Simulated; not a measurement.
## AlN (F-43m):Be_Al, thermodynamic levels from a 54-atom cell

Aim: at which Fermi levels does Be_Al in AlN (F-43m) change its charge? The model is a cell of 54 host atoms with 1 Al taken out and 1 Be put in.

Calculated with an electronic-structure code; place-levels on r2SCAN runs: charge-transition levels and formation energies with image-charge correction and potential alignment at the atomic sites; PAW set soft_1.

## 1. The structure

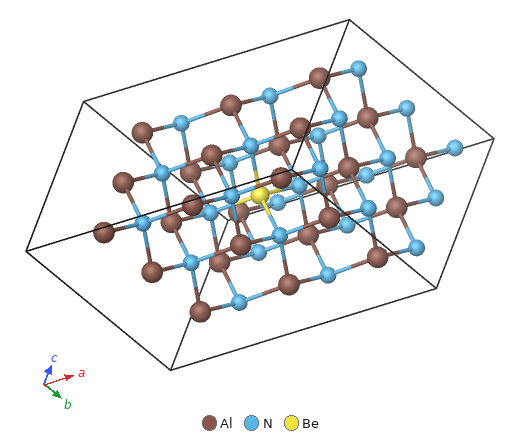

The starting structure, seen from a free direction (aluminium brown, nitrogen blue, beryllium yellow).

The cell holds 54 atoms: 26 Al, 27 N and 1 Be. Its edges and angles: a = 9.269 Å, b = 9.269 Å, c = 9.269 Å, α = 60.0°, β = 60.0°, γ = 60.0°. It derives from AlN (space group F-43m). Nearest the centre at fractional (0.333, 0.667, 0.667): Be35 at 0.00 Å, N34 at 1.89 Å, N30 at 1.89 Å, N18 at 1.89 Å, N36 at 1.89 Å, Al23 at 3.09 Å, Al31 at 3.09 Å, Al5 at 3.09 Å.

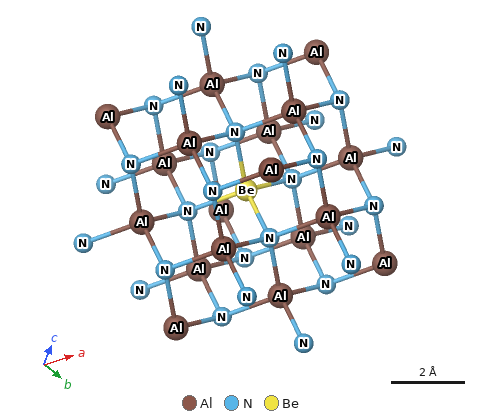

The atoms within 5 Å of the centre.

Structure file:

```xyz
54
Lattice="0.0000 6.5542 6.5542 6.5542 0.0000 6.5542 6.5542 6.5542 0.0000" Properties=species:S:1:pos:R:3 pbc="T T T"
Al    0.0000    0.0000    0.0000
N     1.0924    1.0924    1.0924
Al    2.1847    2.1847    0.0000
N     3.2771    3.2771    1.0924
Al    4.3695    4.3695    0.0000
N     5.4618    5.4618    1.0924
Al    2.1847    0.0000    2.1847
N     3.2771    1.0924    3.2771
Al    4.3695    2.1847    2.1847
N     5.4618    3.2771    3.2771
Al    6.5542    4.3695    2.1847
N     7.6466    5.4618    3.2771
Al    4.3695    0.0000    4.3695
N     5.4618    1.0924    5.4618
Al    6.5542    2.1847    4.3695
N     7.6466    3.2771    5.4618
Al    8.7389    4.3695    4.3695
N     9.8313    5.4618    5.4618
Al    0.0000    2.1847    2.1847
N     1.0924    3.2771    3.2771
Al    2.1847    4.3695    2.1847
N     3.2771    5.4618    3.2771
Al    4.3695    6.5542    2.1847
N     5.4618    7.6466    3.2771
Al    2.1847    2.1847    4.3695
N     3.2771    3.2771    5.4618
Al    4.3695    4.3695    4.3695
N     5.4618    5.4618    5.4618
Al    6.5542    6.5542    4.3695
N     7.6466    7.6466    5.4618
Al    4.3695    2.1847    6.5542
N     5.4618    3.2771    7.6466
Al    6.5542    4.3695    6.5542
N     7.6466    5.4618    7.6466
Be    8.7389    6.5542    6.5542
N     9.8313    7.6466    7.6466
Al    0.0000    4.3695    4.3695
N     1.0924    5.4618    5.4618
Al    2.1847    6.5542    4.3695
N     3.2771    7.6466    5.4618
Al    4.3695    8.7389    4.3695
N     5.4618    9.8313    5.4618
Al    2.1847    4.3695    6.5542
N     3.2771    5.4618    7.6466
Al    4.3695    6.5542    6.5542
N     5.4618    7.6466    7.6466
Al    6.5542    8.7389    6.5542
N     7.6466    9.8313    7.6466
Al    4.3695    4.3695    8.7389
N     5.4618    5.4618    9.8313
Al    6.5542    6.5542    8.7389
N     7.6466    7.6466    9.8313
Al    8.7389    8.7389    8.7389
N     9.8313    9.8313    9.8313
```

Screening for the image-charge correction: ε∞ = 4.64, ε0 = 8.51, computed on the host (DFPT, PBEsol, on the r2SCAN cell), and a cell off the functional's own equilibrium shifts the ionic part.

The cell's shortest repeat is 9.3 Å.

## 2. Charge states

A transition level is the Fermi level at which two charge states cost the same, so each charge needs its own total energy, at its own relaxed structure.

Random displacements of about 0.05 Å break the site symmetry at the start, so that the relaxation can reach a distorted minimum if there is one. Forces are taken at one point at (¼, ¼, ¼). The cell holds 1 electron more than the neutral one, with a uniform background that keeps it neutral on the whole.

The sampling was tested on the host first: at the k-points planned (1x1x1 shifted 0.25 0.25 0.25) its energy lies 0.045 eV an atom from the dense-mesh value, so the final energies take a denser sampling.

One of the inputs; charge, spin and start change from state to state.

Input file qm1.relax/input.yaml:

```yaml
crystal:
  lattice:
    - [0.0, 2.18472995, 2.18472995]
    - [2.18472995, 0.0, 2.18472995]
    - [2.18472995, 2.18472995, 0.0]
  atoms:
    - { symbol: Al, position: [0.0, 0.0, 0.0] }
    - { symbol: "N", position: [0.25, 0.25, 0.25] }
  supercell: [3, 3, 3]
  defects: [{ substitution: { at: 34, symbol: Be } }]
total_charge: -1
basis:
  ecutwfc: 500
  xc_grid: 2
hamiltonian:
  xc: r2scan
  pseudopotentials: { kind: paw, paw: { folder: soft_1 } }
kpoints:
  mp_grid: { grid: [1, 1, 1], shift: [0.25, 0.25, 0.25] }
scf:
  occupations: { method: fixed }
  max_iter: 80
output:
  forces: true
  charged_corrections: { epsilon: 4.64, static_epsilon: 8.51 }
relax:
  f_tol: 0.02
  max_steps: 80
  random_displacement: { amplitude: 0.05, seed: 4179 }
checkpoint:
  write: "../qm1.relax.run"
  compress: false
  write_wavefunctions: true
  write_every: 100000
```

Command:

```bash
$ dft run input.yaml --threads 4 --pin off --max-ram 7536MiB --backend cpu --events-out ev --progress --plain --runs-dir out
```

Defect states can disperse in a cell of this size, so the energy is taken again at a 2×2×2 shifted mesh, on the relaxed structure.

The run of this state that the levels use, under r2SCAN:

Input file qm1.point/input.yaml:

```yaml
crystal:
  checkpoint: "../qm1.relax.run"
  host: checkpoint
total_charge: -1
basis:
  ecutwfc: 500
  xc_grid: 2
hamiltonian:
  xc: r2scan
  pseudopotentials: { kind: paw, paw: { folder: soft_1 } }
kpoints:
  mp_grid: { grid: [2, 2, 2], shift: [0.5, 0.5, 0.5] }
scf:
  occupations: { method: fermi_dirac, width: 0.01 }
  max_iter: 80
output:
  forces: true
  eigenvalues: true
  charged_corrections:
    epsilon: 4.64
    static_epsilon: 8.51
    defect_position: [0.333333, 0.666667, 0.666667]
  eigenstates: { localisation: true }
  populations: true
  band_densities: [{ bands: [v1, v1] }, { bands: [c1, c1] }]
  write_density: true
  write_potential: true
  volumetric_format: npy
checkpoint:
  read: "../qm1.relax.run"
  write: "../qm1.point.run"
  compress: false
  write_wavefunctions: false
  write_every: 100000
```

Relaxations under r2SCAN at one point at (¼, ¼, ¼); times on 4 threads of Arm Neoverse V1, shared host:

```tsv
charge	moment (μB)	occupations	outcome	steps	largest displacement against the far atoms (Å)	time
−1	0	fixed	converged	5	0.04	46 s
0	1	fixed	converged	11	0.37	3.1 min
+1	0	fixed	converged	9	0.32	93 s
+1	2	fixed	converged	9	0.36	2.9 min
```

Single points under r2SCAN at a 2×2×2 shifted mesh; times on 4 threads of Arm Neoverse V1, shared host:

```tsv
charge	moment (μB)	occupations	outcome	time
−1	0	fermi-dirac	converged	44 s
0	1	fermi-dirac	converged	1.8 min
+1	0	fermi-dirac	converged	53 s
+1	2	fermi-dirac	converged	2 min
```

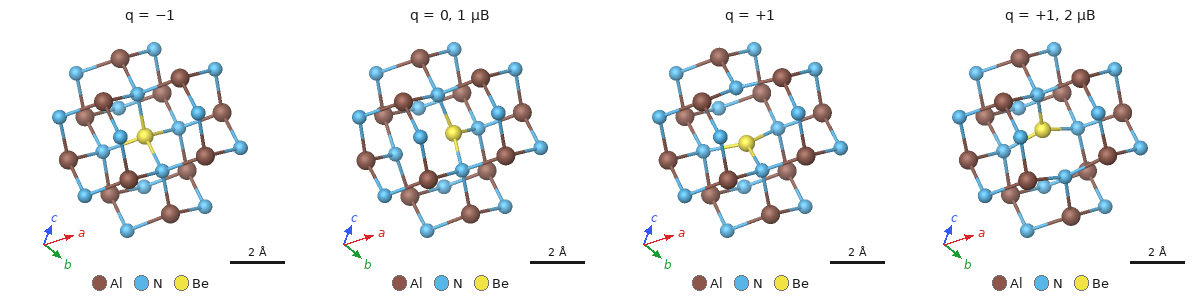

The structures near the centre after relaxation with r2SCAN, by charge.

Distances (Å) from Be35 to the nearest atoms after relaxation with r2SCAN:

```tsv
charge	moment (μB)	1.	2.	3.	4.	5.	6.
−1	0	N 1.84	N 1.85	N 1.85	N 1.86	Al 3.05	Al 3.05
0	1	N 1.73	N 1.73	N 1.73	N 2.52	Al 2.78	Al 2.78
+1	0	N 1.73	N 1.74	N 1.74	N 2.44	Al 2.81	Al 2.82
+1	2	N 1.70	N 1.74	N 1.74	N 2.50	Al 2.78	Al 2.80
```

## 3. Placing the levels, r2SCAN

A charged cell interacts with its images and the background, and its potential has another zero than the host's. place-levels removes the first by a point-charge model, screened by the static dielectric constant since the ions have relaxed around the charge, and the second by comparing potentials at atoms far from the defect.

The host is a run of the defect-free crystal in the same cutoffs, grids and k-points, so that basis and sampling errors cancel in part in the differences. The host is run in a cell of 2 atoms on a matching mesh. Its band edges are searched through the zone by a band path, so the gap is smaller than, or equal to, that on the mesh. Chemical potentials are energies per atom of Al (fcc) and Be (hcp), run with the same functional and cutoff.

Input file levels.point.yaml:

```yaml
host:
  run: host.point.run
states: [qm1.point.run, q0_M1.point.run, qp1.point.run, qp1_M2.point.run]
geometry_from:
  qm1.point.run: qm1.relax.run
  q0_M1.point.run: q0_M1.relax.run
  qp1.point.run: qp1.relax.run
  qp1_M2.point.run: qp1_M2.relax.run
  host.point.run: host.relax.run
chemical_potentials:
  Al:
    energy: -540.418346
    dataset: <sha256 of the dataset>
  Be:
    energy: -93.340556
    dataset: "<sha256 of the dataset>"
epsilon: 4.64
static_epsilon: 8.51
vertical:
  - { from: qm1.point.run, to: qm1.point_neutral.run }
  - { from: qp1.point.run, to: qp1.point_neutral.run }
  - { from: qp1_M2.point.run, to: qp1_M2.point_neutral.run }
```

Command:

```bash
$ dft place-levels levels.point.yaml -- --threads 4 --pin off --max-ram 7536MiB
```

Numbers of over 12 decimals in the logs are rounded to 6 here.

The program printed:

```text
[... repeated set-up lines and file paths are left out, and long positions are rounded to six places ...]
(+1/0) 0.024 eV beneath the valence edge (-0.209 eV without the band-filling correction), in the valence band
(0/-1) 0.678 eV above the valence edge, 3.240 eV under the conduction edge
formation energy of charge +1: +3.474 eV with the Fermi level at the valence edge
formation energy of charge 0: +3.450 eV with the Fermi level at the valence edge
formation energy of charge -1: +4.128 eV with the Fermi level at the valence edge
vertical -1 to 0: no energy, since no alignment is typed
  the change from vertical[0].from (qm1.point.run) to vertical[0].to (qm1.point_neutral.run): by its potential at epsilon 4.64 it stands at 0.390 0.723 0.722, with an rms radius of about 3.3 Å (1.9 1.9 1.9 Å across the planes of the cell's vectors); [...]
vertical +1 to 0: no energy, since no alignment is typed
  the change from vertical[1].from (qp1.point.run) to vertical[1].to (qp1.point_neutral.run): by its potential at epsilon 4.64 it stands at 0.414 0.850 0.748, with an rms radius of about 4.1 Å (2.6 1.8 2.6 Å across the planes of the cell's vectors); [...]
vertical +1 to 0: no energy, since no alignment is typed
  the change from vertical[2].from (qp1_M2.point.run) to vertical[2].to (qp1_M2.point_neutral.run): by its potential at epsilon 4.64 it stands at 0.213 0.545 0.760, with an rms radius of about 4.6 Å (3.0 3.0 1.7 Å across the planes of the cell's vectors); [...]
  edges by r2scan, gap 3.918 eV; the host is sampled to repeats of 18.54 Å
  the defect's cells are sampled to repeats of 18.54 Å, like sampling
  charge +1: -24623.7982 eV with its correction of +0.004 eV, at epsilon 8.51, aligned at sites: -0.2922 eV, mean over 19 atomic sites at or beyond 4.63 Å from the host's site at [0.3332, 0.6666, 0.6666] by the defect at [0.3333, 0.6667, 0.6667], with [...]
  states[3] (qp1_M2.point.run): levels filled in part (TS 0.005 eV): its energy is of no whole electron's
  charge 0: +0.000 eV for its dipole among its images, +0.017 omitted
  charge -1: -24609.9276 eV with its correction of +0.432 eV, at epsilon 8.51, aligned at sites: -0.1365 eV, mean over 19 atomic sites at or beyond 4.63 Å from the host's site at [0.3332, 0.6666, 0.6666] by the defect at [0.3333, 0.6667, 0.6667], with [...]
  charge +1: states[2] (qp1.point.run) stands 0.194 eV higher, with a moment of 0.00 μB against 2.00
  states[2] (qp1.point.run): levels filled in part (TS 0.007 eV): its energy is of no whole electron's
  of states[3] (qp1_M2.point.run): it parts from the run at its places by a charge that spreads by about 3 Å along one vector (1.3 Å or more is wide), by its potential at epsilon 4.64, taken for that of held ions (one typed too small widens it), where the [...]
  of states[1] (q0_M1.point.run): stability_check_not_made
  of states[0] (qm1.point.run): it parts from the run at its places by a charge that spreads by about 1.9 Å along one vector (1.3 Å or more is wide), by its potential at epsilon 4.64, taken for that of held ions (one typed too small widens it), where the cell [...]
  of states[2] (qp1.point.run): it parts from the run at its places by a charge that spreads by about 2.6 Å along one vector (1.3 Å or more is wide), by its potential at epsilon 4.64, taken for that of held ions (one typed too small widens it), where the cell [...]
  of vertical[0].from (qm1.point.run): it parts from the run at its places by a charge that spreads by about 1.9 Å along one vector (1.3 Å or more is wide), by its potential at epsilon 4.64, taken for that of held ions (one typed too small widens it), where [...]
  vertical[0].to (qm1.point_neutral.run): levels filled in part (TS 0.005 eV): its energy is of no whole electron's
  of vertical[0].to (qm1.point_neutral.run): stability_check_not_made
  vertical[1].from (qp1.point.run): levels filled in part (TS 0.007 eV): its energy is of no whole electron's
  of vertical[1].from (qp1.point.run): it parts from the run at its places by a charge that spreads by about 2.6 Å along one vector (1.3 Å or more is wide), by its potential at epsilon 4.64, taken for that of held ions (one typed too small widens it), where [...]
  of vertical[1].to (qp1.point_neutral.run): stability_check_not_made
  vertical[2].from (qp1_M2.point.run): levels filled in part (TS 0.005 eV): its energy is of no whole electron's
  of vertical[2].from (qp1_M2.point.run): its moments are held at its close (magnetization.spin_locking), by a field of 0.001 eV a Bohr magneton, and its energy and levels are of the state that this holds: a run that lets them go can end lower; [...]
  of vertical[2].to (qp1_M2.point_neutral.run): it set out from the moments of a save, which an earlier run chose (saved_moments_taken); stability_check_not_made
```

It took 0.47 s on 4 threads of Arm Neoverse V1, shared host.

Levels between the charges placed, in eV above the valence top:

```tsv
	gap (eV)	(+1/0)	(0/−1)
r2SCAN	3.92	-0.02	0.68
```

Corrections by state:

```tsv
charge	moment (μB)	image terms and alignment (eV)	band filling (eV)	ε used	over the lowest of its charge, as the program ranks them, band filling apart (eV)
+1	2.0	0.004	-0.185	8.51	0.000
0	1.0	0.000	-	-	0.000
−1	0.0	0.432	-	8.51	0.000
+1	0.0	-0.021	-	8.51	0.194
```

The charged structures listed were also run neutral, and place-levels reads from each pair, by the potential or the spins, how wide the charge is by which they differ; that can be the carrier of either run.

```tsv
charge	rms radius (Å)	spread where it is widest against the cell (Å)	wide from (Å)	reading
+1	4.6	3.00	1.31	wide
−1	3.3	1.91	1.31	wide
```

The neutral runs of these pairs need not share the spin of the lowest neutral state, and very wide values only mean spread over the cell.

From the program's caveats on the states, each cut to its opening words:

- charge +1 (2 μB): it parts from the run at its places by a charge that spreads by about 3 Å along one vector (1.3 Å or more is wide), by its potential at epsilon 4.64, taken for [...]
- charge +1 (2 μB): a band-filling correction moves a carrier to the host's band edge, which changes its energy by -0.185 eV
- charge +1 (2 μB): the host's ions (past the first shell or, of a walk that freed a part, those that it held) aren't shown at rest: they stand up to 0.058 Å off their sites, 0.14 [...]
- charge +1 (2 μB): its moments are held at its close (magnetization.spin_locking), by a field of 0.001 eV a Bohr magneton, and its energy and levels are of the state that this [...]
- charge +1 (2 μB), 0 (1 μB): flagged: stability check not made
- charge −1: it parts from the run at its places by a charge that spreads by about 1.9 Å along one vector (1.3 Å or more is wide), by its potential at epsilon 4.64, taken [...]
- charge −1: its alignment with the host at atomic sites is doubtful: the mean over the far sites moves by +0.0654 eV from their farther parts to their nearer, more than [...]
- charge +1: it parts from the run at its places by a charge that spreads by about 2.6 Å along one vector (1.3 Å or more is wide), by its potential at epsilon 4.64, taken [...]
- charge +1: its alignment with the host at atomic sites is doubtful: the mean over the far sites moves by -0.1462 eV from their farther parts to their nearer, more than [...]
- charge +1: the host's ions (past the first shell or, of a walk that freed a part, those that it held) aren't shown at rest: they stand up to 0.051 Å off their sites, 0.38 [...]

The host's formation energy from the elements is -1.603 eV per atom; it sets how far the chemical potentials can move.

Limit set by the element alone; other compounds of these elements are not counted. Chemical potentials from the elements' reference states: Al 0.00 eV, N -3.21 eV, Be 0.00 eV. Formation energy by charge state (Al-rich; gap 3.92 eV):

```tsv
charge	at valence top (eV)	at conduction bottom (eV)	correction included (eV)
+1	3.47	7.39	-0.18
0	3.45	3.45	0.00
−1	4.13	0.21	0.43
```

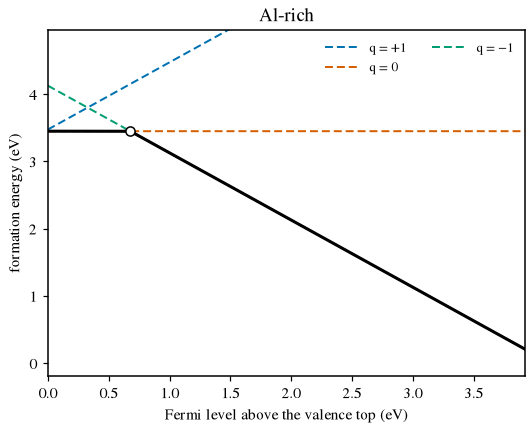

Formation energy against Fermi level; the thick line follows the lowest charge state and circles mark the transition levels.

Limit set by the element alone; other compounds of these elements are not counted. Chemical potentials from the elements' reference states: N 0.00 eV, Al -3.21 eV, Be 0.00 eV. Formation energy by charge state (N-rich; gap 3.92 eV):

```tsv
charge	at valence top (eV)	at conduction bottom (eV)	correction included (eV)
+1	0.27	4.19	-0.18
0	0.24	0.24	0.00
−1	0.92	-3.00	0.43
```

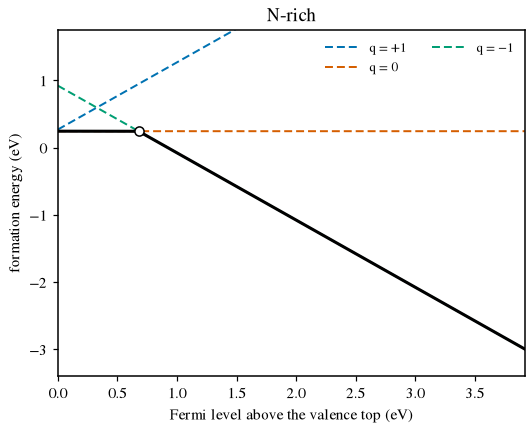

Formation energy against Fermi level; the thick line follows the lowest charge state and circles mark the transition levels.

## 4. Effect of the sampling

The relaxations' own energies give the levels at their sampling, for comparison.

Input file levels.relax_mesh.yaml:

```yaml
host:
  run: host.relax.run
states: [qm1.relax.run, q0_M1.relax.run, qp1.relax.run, qp1_M2.relax.run]
chemical_potentials:
  Al:
    energy: -540.418346
    dataset: <sha256 of the dataset>
  Be:
    energy: -93.340556
    dataset: "<sha256 of the dataset>"
```

Command:

```bash
$ dft place-levels levels.relax_mesh.yaml -- --threads 4 --pin off --max-ram 7536MiB
```

The program printed:

```text
[...]
(0/-1) 0.835 eV above the valence edge, 3.035 eV under the conduction edge
formation energy of charge +1: +3.287 eV with the Fermi level at the valence edge
formation energy of charge 0: +3.257 eV with the Fermi level at the valence edge
formation energy of charge -1: +4.093 eV with the Fermi level at the valence edge
  edges by r2scan, gap 3.870 eV; the host is sampled to repeats of 9.27 Å
[... the lines on each state left out ...]
```

It took 0.13 s on 4 threads.

Levels between neighbouring charges, in eV above the valence top:

```tsv
	gap (eV)	(+1/0)	(0/−1)
one point at (¼, ¼, ¼)	3.87	-0.03	0.84
a 2×2×2 shifted mesh	3.92	-0.02	0.68
```

Going from one point at (¼, ¼, ¼) to a 2×2×2 shifted mesh moves the levels that carry no band-filling term by up to 0.16 eV and formation energies against the elements by up to 0.19 eV; band-filling terms, which differ between samplings, are in these energies.

## 5. Results

| Property | Result |
| --- | --- |
| gap of the host | 3.92 eV (r2SCAN) |
| level (plus 1/0) | 0.02 eV below the valence top (-0.21 eV above the valence top without the band-filling term) |
| level (0/minus 1) | 0.68 eV above the valence top |
| lowest of the charges placed, just above the valence top (0.02 eV) | 0 |
| lowest of the charges placed, just below the conduction bottom (0.02 eV) | −1 |
| lowest formation energy at mid-gap of the charges run, Al-rich | 2.17 eV |
| lowest formation energy at mid-gap of the charges run, N-rich | -1.04 eV |

What this shows: Of the charges placed (−1, 0 and +1), the lowest changes at 0.68 eV (0/−1) above the valence top, in a gap of 3.92 eV. Charges below −1 were not placed, so these runs say nothing of levels that involve them. States placed: +1 at 2 μB and 0 μB; 0 at 1 μB; −1 at 0 μB. Other spin states or structures, where not listed, weren't placed. The program finds carriers beyond a band edge of the host and adds a band-filling term at charge +1 (-0.18 eV); steps to such a charge show no bound level, and a defect level inside a band would be read the same way. Be is taken at its element; compounds, which aren't counted here, bound the chemical potentials and would shift these formation energies. Going from one point at (¼, ¼, ¼) to a 2×2×2 shifted mesh moves the levels that carry no band-filling term by up to 0.16 eV and formation energies against the elements by up to 0.19 eV; band-filling terms, which differ between samplings, are in these energies. The program doubts the alignment of potentials for at least one state, a sign that the cell is small. What this leaves open: r2SCAN makes the gap too small and tends to spread out bound carriers; where a gas molecule sets a chemical potential or the host's formation energy, its binding is uncorrected; force components of up to 0.22 eV/Å remain in a run at the final settings.

[Logs are printed without paths, hosts, clocks, repeated set-up lines and the standing remarks that a program may print on its own settings, such as how far it seeks lower states.]

[Hosts, paths, dates, database ids (printed as entryN), source tags and the programs' standing remarks are cut or masked in the printed files.]

[Where a table of states has a column of steps, it counts the stored structures, which are thinned; the runs took as many ionic steps or more.]

[A defect's name tells the site on which it was built; relaxed atoms can leave that site.]

[For some hosts the program warned that the k-mesh of the response run may be too coarse for force constants and the static dielectric constant; such warnings are not shown here.]
